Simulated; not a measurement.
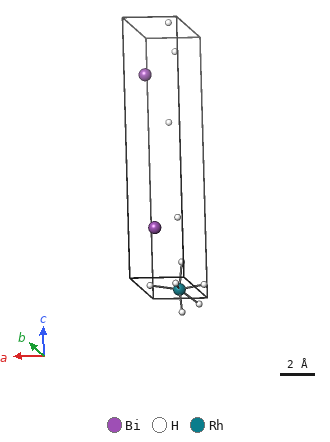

*The structure as given in the input (ball-and-stick view of the cell of the calculation, seen at an oblique angle; bonded neighbours outside the cell are drawn too). An atom can appear more than once, as a periodic image.*

## Geometry relaxation, with input and output: Bi2RhH6 (part 1 of 2)

Bi2RhH6 (P1, 9 atoms in the cell), computed with DFT PBE, scalar-relativistic, plane waves, PAW, no spin polarisation.

The structure was made by a generator, so it may or may not be a known phase.

The input:
```yaml
crystal:
  lattice:
    - [3.2704775895, 0.0, 0.0]
    - [1.2603927294, 3.0963120294, 0.0]
    - [0.4435217389, 0.7470065198, 16.9739172504]
  atoms:
    - { symbol: Bi, position: [0.5507621084, 0.9079550165, 0.1993283265] }
    - { symbol: Bi, position: [0.6260287586, 0.9652952111, 0.781604173] }
    - { symbol: H, position: [0.2406934345, 0.7946629138, 0.993960369] }
    - { symbol: H, position: [0.4086764494, 0.2339058649, 0.2922533183] }
    - { symbol: H, position: [0.3400996911, 0.3134984511, 0.9215261424] }
    - { symbol: H, position: [0.2845439682, 0.4034733539, 0.1070041953] }
    - { symbol: H, position: [0.611365083, 0.0236424527, 0.6741426199] }
    - { symbol: H, position: [0.8640665632, 0.4461383109, 0.0156779548] }
    - { symbol: Rh, position: [0.4070972768, 0.2447617585, 0.0145029009] }
basis:
  ecutwfc: 420
kpoints:
  mp_grid: { grid: [6, 6, 1] }
hamiltonian:
  xc: pbe
scf:
  occupations: { method: gaussian, width: 0.1 }
  lower_state_search: "off"
output:
  forces: true
  stress: true
  eigenvalues: true
relax:
  adjacent_minimum: "off"
  f_tol: 0.04
  max_steps: 70
  cell: { stress_tol: 0.4 }
```

Run on 1 thread of Intel Xeon @ 2.50GHz (Skylake/Cascade Lake), 189 GiB of memory available, shared host.

Launch command:
```bash
dft run input.yaml --threads 1 --pin off --max-ram 2560MiB --backend cpu --events-out ev --progress --plain --runs-dir out
```

Log:
```
Engine: dft, x86_64-unknown-linux-gnu
Pseudopotentials: kind: paw
Pseudopotential: Bi, paw, valence charge 15, recommended cutoff 420 eV (normal), Bi.paw
Pseudopotential: H, paw, valence charge 1, recommended cutoff 420 eV (normal), H.paw
Pseudopotential: Rh, paw, valence charge 17, recommended cutoff 420 eV (normal), Rh.paw
Functional definition: PBE
  parameter kappa = 0.804
  parameter beta = 0.06672455060314922
  exchange = pbe_x(kappa = kappa, mu = beta*pi^2/3)
  correlation = pbe_c(beta = beta)
Crystal: 9 atoms, lattice volume = 171.885 Å³
Basis set: ecut = 420 eV, 3373 PW (Γ), exchange–correlation on 48×48×240 points (8 copies of the dense FFT grid, shifted against one another)
Bands: 36, of which v1, the nominal top of the filled ones, is band 27 counted from 1 (26 counted from 0)
Symmetry: 1 space group operations
Space group: P1 (ITA 1), of the structure as read, at distance tolerance 5.6e-5 Å
k-points: 20 of 36 (time reversal used)
Non-local potential: Bi, projectors of the file, l = 0: 2, l = 1: 2, l = 2: 2, l = 3: 2
Non-local potential: H, projectors of the file, l = 0: 2, l = 1: 1
Non-local potential: Rh, projectors of the file, l = 0: 3, l = 1: 2, l = 2: 2, l = 3: 1
PAW form: soft (Blöchl's): semilocal exchange-correlation on the pseudo side does not see the compensation charge
PAW one-centre angular grid: Bi, 590 points (default); XC on 64 Gauss nodes
PAW one-centre angular grid: H, 110 points (default); XC on 64 Gauss nodes
PAW one-centre angular grid: Rh, 590 points (default); XC on 64 Gauss nodes
Initial density: superposition of atomic densities (neutral atoms: chi_scale 0, normalization atom), corrected by the library's trained network
Initial wavefunctions: pseudopotential atomic-orbital guess
Functional: x = pbe(κ = 0.804, μ = 0.2195149727645171), c = pbe(β = 0.06672455060314922)
SCF iter   1: F=—  HF=-31288.428894 eV  |F-HF|=—  |Δ(HF+E_count)|=         —  Δρ=7.14e-3  dr2=1.91e-1  ethr=1.77e-3  ⟨swp⟩=7.8  Hψ=3416  notcnv=0  defer=8
preconditioner: auto → LDOS  [metal: Δε(μ)=0.081 eV  Ē_g=8.739 eV  σ=0.100 eV  W_gap=0.43  n_scr=32 (ndim 8)  ℏωp=14.2 eV  f_vac=0.305  D(μ)=1.54/eV (n_scr^D=6)  β→1.0]
SCF iter   2: F=—  HF=-31288.410219 eV  |F-HF|=—  |Δ(HF+E_count)|=   1.87e-2  Δρ=4.43e-3  dr2=8.87e-2  ethr=3.60e-4  ⟨swp⟩=3.0  Hψ=1512  notcnv=0  defer=68
SCF iter   3: F=—  HF=-31288.400771 eV  |F-HF|=—  |Δ(HF+E_count)|=   9.45e-3  Δρ=1.46e-3  dr2=1.63e-2  ethr=1.67e-4  ⟨swp⟩=2.0  Hψ=1097  notcnv=0  defer=68
SCF iter   4: F=—  HF=-31288.398364 eV  |F-HF|=—  |Δ(HF+E_count)|=   2.41e-3  Δρ=4.93e-4  dr2=1.06e-3  ethr=3.07e-5  ⟨swp⟩=1.1  Hψ=765  notcnv=0  defer=67
SCF iter   5: F=—  HF=-31288.398263 eV  |F-HF|=—  |Δ(HF+E_count)|=   1.00e-4  Δρ=1.69e-4  dr2=1.94e-4  ethr=2.00e-6  ⟨swp⟩=2.6  Hψ=1118  notcnv=0  defer=67
SCF iter   6: F=—  HF=-31288.398246 eV  |F-HF|=—  |Δ(HF+E_count)|=   1.70e-5  Δρ=9.19e-5  dr2=4.62e-5  ethr=3.67e-7  ⟨swp⟩=1.7  Hψ=859  notcnv=0  defer=67
SCF iter   7: F=—  HF=-31288.398279 eV  |F-HF|=—  |Δ(HF+E_count)|=   3.26e-5  Δρ=2.15e-5  dr2=8.67e-7  ethr=8.71e-8  ⟨swp⟩=1.9  Hψ=766  notcnv=0  defer=67
SCF iter   8: F=—  HF=-31288.398279 eV  |F-HF|=—  |Δ(HF+E_count)|=   7.07e-8  Δρ=8.40e-6  dr2=3.21e-7  ethr=1.64e-9  ⟨swp⟩=2.0  Hψ=997  notcnv=0  defer=67
iter 9 did not close the SCF: its close was put off until two iterations running show no level that it waits for move by more than its bar (scf_convergence_deferred on its scf_iter line)
SCF iter   9: F=-31288.398279 eV  HF=-31288.398279 eV  |F-HF|=2.97e-8  |Δ(HF+E_count)|=   1.80e-8  Δρ=2.63e-6  dr2=4.54e-8  ethr=1.89e-10  ⟨swp⟩=10.9  Hψ=3585  notcnv=0
iter 10 did not close the SCF: its close was put off until two iterations running show no level that it waits for move by more than its bar (scf_convergence_deferred on its scf_iter line)
SCF iter  10: F=-31288.398279 eV  HF=-31288.398279 eV  |F-HF|=3.06e-9  |Δ(HF+E_count)|=   5.80e-9  Δρ=1.23e-6  dr2=5.15e-9  ethr=8.57e-11  ⟨swp⟩=3.6  Hψ=2208  notcnv=0
SCF iter  11: F=-31288.398279 eV  HF=-31288.398279 eV  |F-HF|=1.02e-10  |Δ(HF+E_count)|=  6.77e-10  Δρ=4.18e-7  dr2=2.98e-10  ethr=9.72e-12  ⟨swp⟩=2.8  Hψ=1889  notcnv=0
SCF 1 converged in 11 iterations: F = -31288.398279 eV  dr2 = 2.98e-10
  greatest PAW one-centre occupation: 1.000 electrons in one spin orbital (limit 2), on the Rh atom at site 8 (counted from 0), in its partial waves of l = 0
relax step   1: F+E_penalty+E_count = -31288.39827880 eV  Δ(F+E_penalty+E_count) = +0.000e0 eV  max|allowed force component| = 2.826e-1 eV/Å  Δτ_max = 0.0000 Å  P = +0.275 GPa  Ω = 171.885 Å³  (11 SCF iters, dr2 threshold 1.00e-7 eV, accepted)
Crystal: 9 atoms, lattice volume = 177.011 Å³
Basis set: ecut = 420 eV, 3473 PW (Γ), exchange–correlation on 48×48×240 points (8 copies of the dense FFT grid, shifted against one another)
Initial density: handed on by an earlier stage of this run
Initial wavefunctions: those handed on with the density
iter 1 solved again at ethr=3.10e-4 eV; its pass at ethr=3.10e-3 eV (dr2=1.64e-1 eV) is discarded
SCF iter   1: F=—  HF=-31288.490184 eV  |F-HF|=—  |Δ(HF+E_count)|=         —  Δρ=1.30e-2  dr2=1.65e-1  ethr=3.10e-4  ⟨swp⟩=1.3  Hψ=4462  notcnv=0
preconditioner: auto → LDOS  [metal: Δε(μ)=0.082 eV  Ē_g=8.803 eV  σ=0.100 eV  W_gap=0.43  n_scr=32 (ndim 8)  ℏωp=14.0 eV  f_vac=0.316  D(μ)=1.37/eV (n_scr^D=6)  β→1.0]
SCF iter   2: F=—  HF=-31288.479296 eV  |F-HF|=—  |Δ(HF+E_count)|=   1.09e-2  Δρ=4.09e-3  dr2=3.94e-2  ethr=3.10e-4  ⟨swp⟩=2.0  Hψ=1145  notcnv=0
SCF iter   3: F=—  HF=-31288.472497 eV  |F-HF|=—  |Δ(HF+E_count)|=   6.80e-3  Δρ=1.75e-3  dr2=7.34e-3  ethr=7.43e-5  ⟨swp⟩=2.0  Hψ=1404  notcnv=0
SCF iter   4: F=—  HF=-31288.470971 eV  |F-HF|=—  |Δ(HF+E_count)|=   1.53e-3  Δρ=3.56e-4  dr2=2.30e-4  ethr=1.39e-5  ⟨swp⟩=2.0  Hψ=934  notcnv=0
SCF iter   5: F=—  HF=-31288.470976 eV  |F-HF|=—  |Δ(HF+E_count)|=   5.59e-6  Δρ=1.42e-4  dr2=3.82e-5  ethr=4.33e-7  ⟨swp⟩=2.1  Hψ=1221  notcnv=0
SCF iter   6: F=—  HF=-31288.470972 eV  |F-HF|=—  |Δ(HF+E_count)|=   3.91e-6  Δρ=3.28e-5  dr2=1.29e-6  ethr=7.20e-8  ⟨swp⟩=2.9  Hψ=1213  notcnv=0
SCF iter   7: F=-31288.470973 eV  HF=-31288.470973 eV  |F-HF|=2.68e-7  |Δ(HF+E_count)|=   6.07e-7  Δρ=1.40e-5  dr2=4.37e-7  ethr=1.70e-9  ⟨swp⟩=8.4  Hψ=3441  notcnv=0
SCF 2 converged in 7 iterations: F = -31288.470973 eV  dr2 = 4.37e-7
relax step   2: F+E_penalty+E_count = -31288.47097277 eV  Δ(F+E_penalty+E_count) = -7.269e-2 eV  max|allowed force component| = 7.772e-1 eV/Å  Δτ_max = 0.1665 Å  P = +0.538 GPa  Ω = 177.011 Å³  energy of the carried Pulay correction = -2.823e-3 eV  (7 SCF iters, dr2 threshold 9.00e-7 eV, accepted)
[... from here on the SCF iterations and repeated set-up lines of each step are left out, up to the last step ...]
SCF 3 converged in 8 iterations: F = -31288.580654 eV  dr2 = 3.66e-8
relax step   3: F+E_penalty+E_count = -31288.58065405 eV  Δ(F+E_penalty+E_count) = -1.097e-1 eV  max|allowed force component| = 1.577e-1 eV/Å  Δτ_max = 0.1927 Å  P = +0.166 GPa  Ω = 179.592 Å³  energy of the carried Pulay correction = -4.214e-3 eV  (8 SCF iters, dr2 threshold 9.00e-7 eV, accepted)
SCF 4 converged in 7 iterations: F = -31288.615782 eV  dr2 = 8.42e-7
relax step   4: F+E_penalty+E_count = -31288.61578171 eV  Δ(F+E_penalty+E_count) = -3.513e-2 eV  max|allowed force component| = 2.715e-1 eV/Å  Δτ_max = 0.1953 Å  P = -0.181 GPa  Ω = 182.105 Å³  energy of the carried Pulay correction = -5.549e-3 eV  (7 SCF iters, dr2 threshold 9.00e-7 eV, accepted)
SCF 5 converged in 7 iterations: F = -31288.661206 eV  dr2 = 1.63e-7
relax step   5: F+E_penalty+E_count = -31288.66120639 eV  Δ(F+E_penalty+E_count) = -4.542e-2 eV  max|allowed force component| = 2.241e-1 eV/Å  Δτ_max = 0.1355 Å  P = -0.585 GPa  Ω = 183.589 Å³  energy of the carried Pulay correction = -6.328e-3 eV  (7 SCF iters, dr2 threshold 9.00e-7 eV, accepted)
SCF 6 converged in 8 iterations: F = -31288.716437 eV  dr2 = 2.70e-7
relax step   6: F+E_penalty+E_count = -31288.71643655 eV  Δ(F+E_penalty+E_count) = -5.523e-2 eV  max|allowed force component| = 3.039e-1 eV/Å  Δτ_max = 0.1968 Å  P = -0.338 GPa  Ω = 182.368 Å³  energy of the carried Pulay correction = -5.687e-3 eV  (8 SCF iters, dr2 threshold 9.00e-7 eV, accepted)
SCF 7 converged in 7 iterations: F = -31288.789502 eV  dr2 = 2.05e-7
relax step   7: F+E_penalty+E_count = -31288.78950200 eV  Δ(F+E_penalty+E_count) = -7.307e-2 eV  max|allowed force component| = 2.333e-1 eV/Å  Δτ_max = 0.1940 Å  P = -0.070 GPa  Ω = 179.508 Å³  energy of the carried Pulay correction = -4.169e-3 eV  (7 SCF iters, dr2 threshold 9.00e-7 eV, accepted)
SCF 8 converged in 6 iterations: F = -31288.855118 eV  dr2 = 4.17e-7
relax step   8: F+E_penalty+E_count = -31288.85511842 eV  Δ(F+E_penalty+E_count) = -6.562e-2 eV  max|allowed force component| = 2.011e-1 eV/Å  Δτ_max = 0.1955 Å  P = +0.058 GPa  Ω = 177.471 Å³  energy of the carried Pulay correction = -3.073e-3 eV  (6 SCF iters, dr2 threshold 9.00e-7 eV, accepted)
SCF 9 converged in 8 iterations: F = -31288.888502 eV  dr2 = 1.32e-7
relax step   9: F+E_penalty+E_count = -31288.88850168 eV  Δ(F+E_penalty+E_count) = -3.338e-2 eV  max|allowed force component| = 2.966e-1 eV/Å  Δτ_max = 0.1959 Å  P = -0.305 GPa  Ω = 175.484 Å³  energy of the carried Pulay correction = -1.991e-3 eV  (8 SCF iters, dr2 threshold 9.00e-7 eV, accepted)
SCF 10 converged in 7 iterations: F = -31288.942972 eV  dr2 = 4.83e-7
relax step  10: F+E_penalty+E_count = -31288.94297155 eV  Δ(F+E_penalty+E_count) = -5.447e-2 eV  max|allowed force component| = 1.694e-1 eV/Å  Δτ_max = 0.1950 Å  P = +0.109 GPa  Ω = 173.449 Å³  energy of the carried Pulay correction = -8.704e-4 eV  (7 SCF iters, dr2 threshold 9.00e-7 eV, accepted)
SCF 11 converged in 7 iterations: F = -31289.009444 eV  dr2 = 2.85e-7
relax step  11: F+E_penalty+E_count = -31289.00944399 eV  Δ(F+E_penalty+E_count) = -6.647e-2 eV  max|allowed force component| = 1.767e-1 eV/Å  Δτ_max = 0.1963 Å  P = -0.040 GPa  Ω = 172.444 Å³  energy of the carried Pulay correction = -3.122e-4 eV  (7 SCF iters, dr2 threshold 9.00e-7 eV, accepted)
SCF 12 converged in 8 iterations: F = -31289.042061 eV  dr2 = 1.53e-7
relax step  12: F+E_penalty+E_count = -31289.04206126 eV  Δ(F+E_penalty+E_count) = -3.262e-2 eV  max|allowed force component| = 1.422e-1 eV/Å  Δτ_max = 0.1950 Å  P = +0.141 GPa  Ω = 171.608 Å³  energy of the carried Pulay correction = +1.548e-4 eV  (8 SCF iters, dr2 threshold 9.00e-7 eV, accepted)
SCF 13 converged in 6 iterations: F = -31289.072921 eV  dr2 = 4.74e-7
relax step  13: F+E_penalty+E_count = -31289.07292095 eV  Δ(F+E_penalty+E_count) = -3.086e-2 eV  max|allowed force component| = 2.089e-1 eV/Å  Δτ_max = 0.2000 Å  P = +0.258 GPa  Ω = 171.139 Å³  energy of the carried Pulay correction = +4.179e-4 eV  (6 SCF iters, dr2 threshold 9.00e-7 eV, accepted)
SCF 14 converged in 7 iterations: F = -31289.016753 eV  dr2 = 1.09e-7
relax step  14: F+E_penalty+E_count = -31289.01675311 eV  Δ(F+E_penalty+E_count) = +5.617e-2 eV  max|allowed force component| = 3.642e-1 eV/Å  Δτ_max = 0.1916 Å  P = -0.743 GPa  Ω = 174.469 Å³  energy of the carried Pulay correction = -1.434e-3 eV  (7 SCF iters, dr2 threshold 9.00e-7 eV, rejected (line search))
SCF 15 converged in 11 iterations: F = -31289.092145 eV  dr2 = 2.01e-11
relax step  15: F+E_penalty+E_count = -31289.09214549 eV  Δ(F+E_penalty+E_count) = -1.922e-2 eV  max|allowed force component| = 3.602e-2 eV/Å  Δτ_max = 0.0958 Å  P = +0.190 GPa  Ω = 170.786 Å³  energy of the carried Pulay correction = +6.164e-4 eV  (11 SCF iters, accepted)
SCF 16 converged in 6 iterations: F = -31289.096128 eV  dr2 = 1.30e-7
relax step  16: F+E_penalty+E_count = -31289.09612802 eV  Δ(F+E_penalty+E_count) = -3.983e-3 eV  max|allowed force component| = 2.604e-2 eV/Å  Δτ_max = 0.0606 Å  P = -0.052 GPa  Ω = 170.195 Å³  energy of the carried Pulay correction = +9.494e-4 eV  (6 SCF iters, dr2 threshold 4.97e-7 eV, accepted)
SCF 17 converged in 7 iterations: F = -31289.173105 eV  dr2 = 1.30e-9
relax step  17: F+E_penalty+E_count = -31289.17310476 eV  Δ(F+E_penalty+E_count) = -7.698e-2 eV  max|allowed force component| = 2.051e-2 eV/Å  Δτ_max = 0.0000 Å  P = +0.535 GPa  Ω = 170.195 Å³  stress off target by 1.59e0 GPa  SCF on the basis re-selected at this cell (its energy is not comparable with the rows above)  (7 SCF iters)
SCF 18 converged in 6 iterations: F = -31289.199708 eV  dr2 = 8.31e-7
relax step  18: F+E_penalty+E_count = -31289.19970758 eV  Δ(F+E_penalty+E_count) = -2.660e-2 eV  max|allowed force component| = 2.120e-2 eV/Å  Δτ_max = 0.0273 Å  P = +0.183 GPa  Ω = 171.298 Å³  energy of the carried Pulay correction = -6.496e-4 eV  (6 SCF iters, dr2 threshold 9.00e-7 eV, accepted)
SCF 19 converged in 6 iterations: F = -31289.207937 eV  dr2 = 3.81e-7
relax step  19: F+E_penalty+E_count = -31289.20793657 eV  Δ(F+E_penalty+E_count) = -8.229e-3 eV  max|allowed force component| = 1.430e-2 eV/Å  Δτ_max = 0.0621 Å  P = -0.032 GPa  Ω = 171.250 Å³  energy of the carried Pulay correction = -6.435e-4 eV  (6 SCF iters, dr2 threshold 9.00e-7 eV, accepted)
iter 1 solved again at ethr=1.29e-7 eV; its pass at ethr=3.10e-3 eV (dr2=6.85e-5 eV) is discarded
SCF iter   1: F=—  HF=-31289.204858 eV  |F-HF|=—  |Δ(HF+E_count)|=         —  Δρ=3.32e-4  dr2=6.15e-6  ethr=1.29e-7  ⟨swp⟩=4.1  Hψ=5647  notcnv=0
preconditioner: auto → LDOS  [insulator: Δε(μ)=0.222 eV  Ē_g=8.960 eV  σ=0.100 eV  W_gap=0.51  n_scr=34 (ndim 8)  ℏωp=14.2 eV  f_vac=0.301  D(μ)=0.70/eV (n_scr^D=4)  ε∞_Penn≈3.5  β→1.0]
SCF iter   2: F=—  HF=-31289.209288 eV  |F-HF|=—  |Δ(HF+E_count)|=   4.43e-3  Δρ=2.54e-5  dr2=2.11e-6  ethr=1.16e-8  ⟨swp⟩=2.9  Hψ=1140  notcnv=0
SCF iter   3: F=—  HF=-31289.209283 eV  |F-HF|=—  |Δ(HF+E_count)|=   5.10e-6  Δρ=2.76e-5  dr2=2.19e-6  ethr=3.97e-9  ⟨swp⟩=2.0  Hψ=1196  notcnv=0
SCF iter   4: F=—  HF=-31289.209285 eV  |F-HF|=—  |Δ(HF+E_count)|=   1.56e-6  Δρ=7.85e-6  dr2=1.83e-7  ethr=3.97e-9  ⟨swp⟩=2.0  Hψ=812  notcnv=0
SCF iter   5: F=—  HF=-31289.209285 eV  |F-HF|=—  |Δ(HF+E_count)|=   1.66e-7  Δρ=1.90e-6  dr2=2.10e-8  ethr=3.45e-10  ⟨swp⟩=2.4  Hψ=988  notcnv=0
SCF iter   6: F=-31289.209285 eV  HF=-31289.209285 eV  |F-HF|=6.66e-10  |Δ(HF+E_count)|=   5.40e-9  Δρ=4.54e-7  dr2=5.78e-10  ethr=1.09e-11  ⟨swp⟩=7.0  Hψ=3105  notcnv=0
SCF 20 converged in 6 iterations: F = -31289.209285 eV  dr2 = 5.78e-10
relax step  20: F+E_penalty+E_count = -31289.20928501 eV  Δ(F+E_penalty+E_count) = -1.348e-3 eV  max|allowed force component| = 1.446e-2 eV/Å  Δτ_max = 0.0000 Å  P = -0.027 GPa  Ω = 171.250 Å³  stress off target by 1.21e-1 GPa  SCF on the basis re-selected at this cell (its energy is not comparable with the rows above)  (6 SCF iters)
```

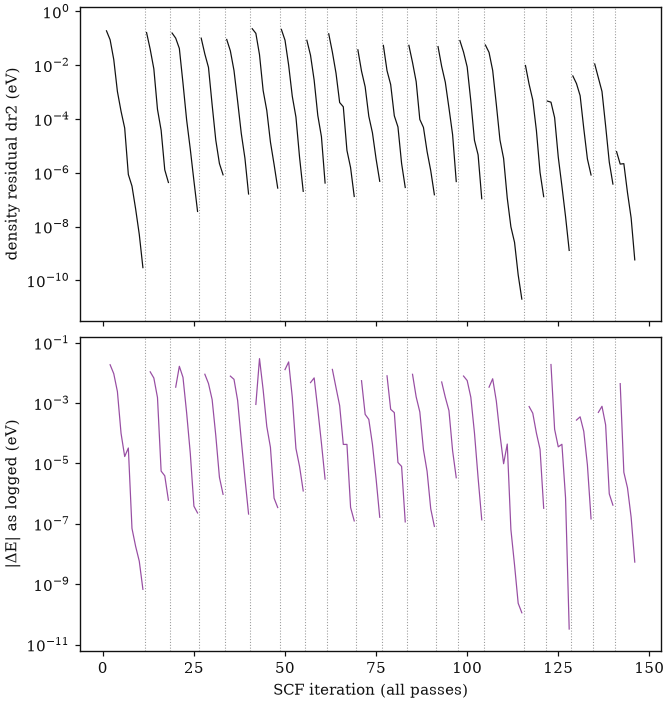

*Convergence of the self-consistent field: density residual dr2 and size of the energy change against the SCF iteration. The dotted lines part the SCF passes of the relaxation: geometry steps, rejected trials and re-solves on a re-selected basis.*

The 20 passes take 6 to 11 iterations each, 146 in all.

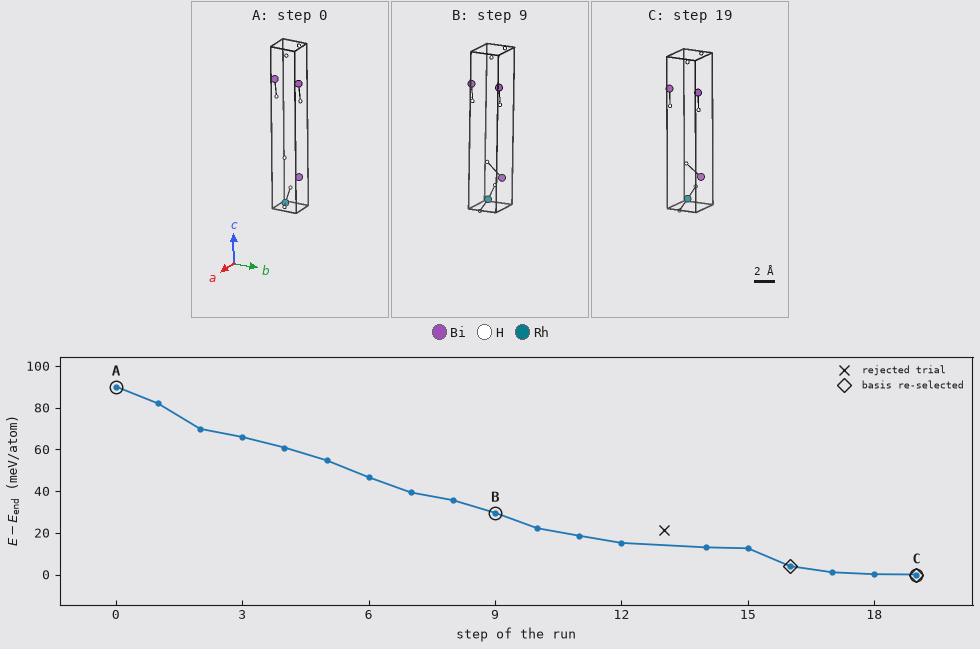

*Frames of the relaxation (ball-and-stick view of the cell of the calculation, seen slightly off an axis) above the curves, on which the letters mark them (the first geometry is step 0 here and step 1 in the log).*

Time and hardware: the PBE cell relaxation behind this (9 atoms in its input) took 7.6 min of wall time on one thread of Intel Xeon at 2.5 GHz (Skylake/Cascade Lake). The machine was shared, and the program was a development build.
